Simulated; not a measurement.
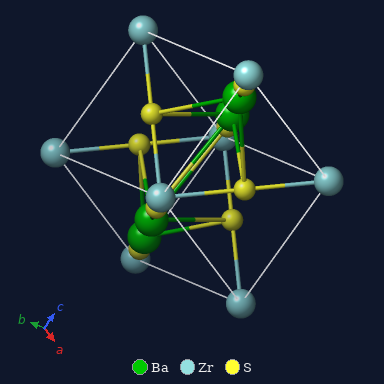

System: Ba₂ZrS₄, space group I4/mmm (No. 139). The picture shows the cell.

Structure:
```yaml
crystal:
  lattice:
    - [-2.49121, 2.49121, 7.91017]
    - [2.49121, -2.49121, 7.91017]
    - [2.49121, 2.49121, -7.91017]
  atoms:
    - { symbol: Ba, position: [0.64180, 0.64180, 0.00000] }
    - { symbol: Ba, position: [0.35820, 0.35820, 0.00000] }
    - { symbol: Zr, position: [0.00000, 0.00000, 0.00000] }
    - { symbol: S, position: [0.50000, 0.00000, 0.50000] }
    - { symbol: S, position: [0.00000, 0.50000, 0.50000] }
    - { symbol: S, position: [0.83683, 0.83683, 0.00000] }
    - { symbol: S, position: [0.16317, 0.16317, 0.00000] }
```

How it was computed, with an electronic-structure code: Born effective charges by linear response at the zone centre, in units of the proton charge, Cartesian axes of the given cell; DFT, PBE, plane waves, PAW. Level: PBE, no spin polarisation.

| setting | value |
| --- | --- |
| periodic directions | 3 |
| potentials | PAW |
| wave cutoff | 420 eV |
| k mesh | 6×6×6 |

Predict the mean Born effective charge of each atom. The cases: Ba 1; Ba 2; Zr; S 1; S 2; S 3; S 4.

The largest in size is that of Zr, 7.12 e, and the charges add up to 0.00 e. S 1 and S 2 are equally anisotropic; for S 1: its diagonal components run from −6.19 to −1.51 e. The Born charge xx, in e, is 2.601 for Ba 1, 2.601 for Ba 2, 8.030 for Zr, −2.409 for S 1, −6.188 for S 2, −2.318 for S 3 and −2.318 for S 4. The Born charge zz, in e, is 3.064 for Ba 1, 3.064 for Ba 2, 5.287 for Zr, −1.514 for S 1, −1.514 for S 2, −4.194 for S 3 and −4.194 for S 4.

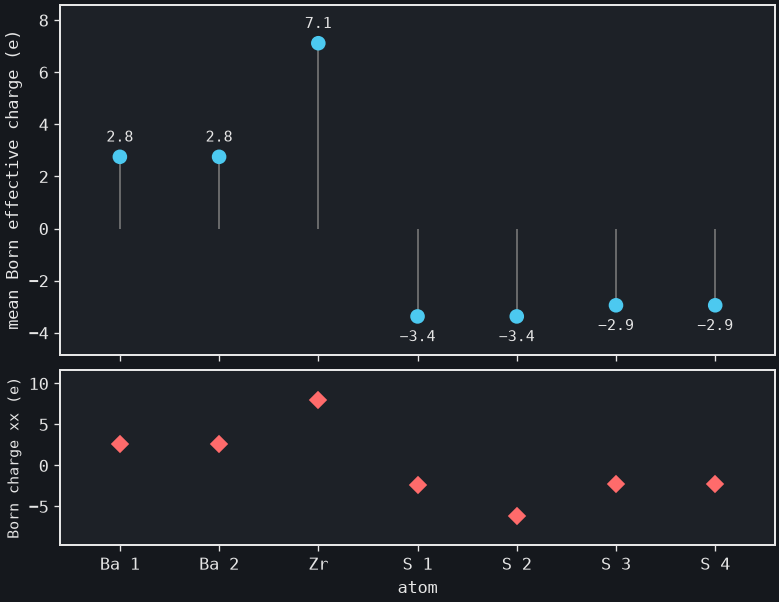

The run behind this (7 atoms in its input) took 73 s (wall time) on 4 threads of AMD EPYC 9R45 (Zen 5), with a peak memory of 2.8 GiB. Command: `dft run input.yaml --threads 4 --pin off --max-ram 7372MiB --backend cpu --events-out ev --progress --plain --runs-dir out`. The host was shared, so the time is rough. The program was a development build.
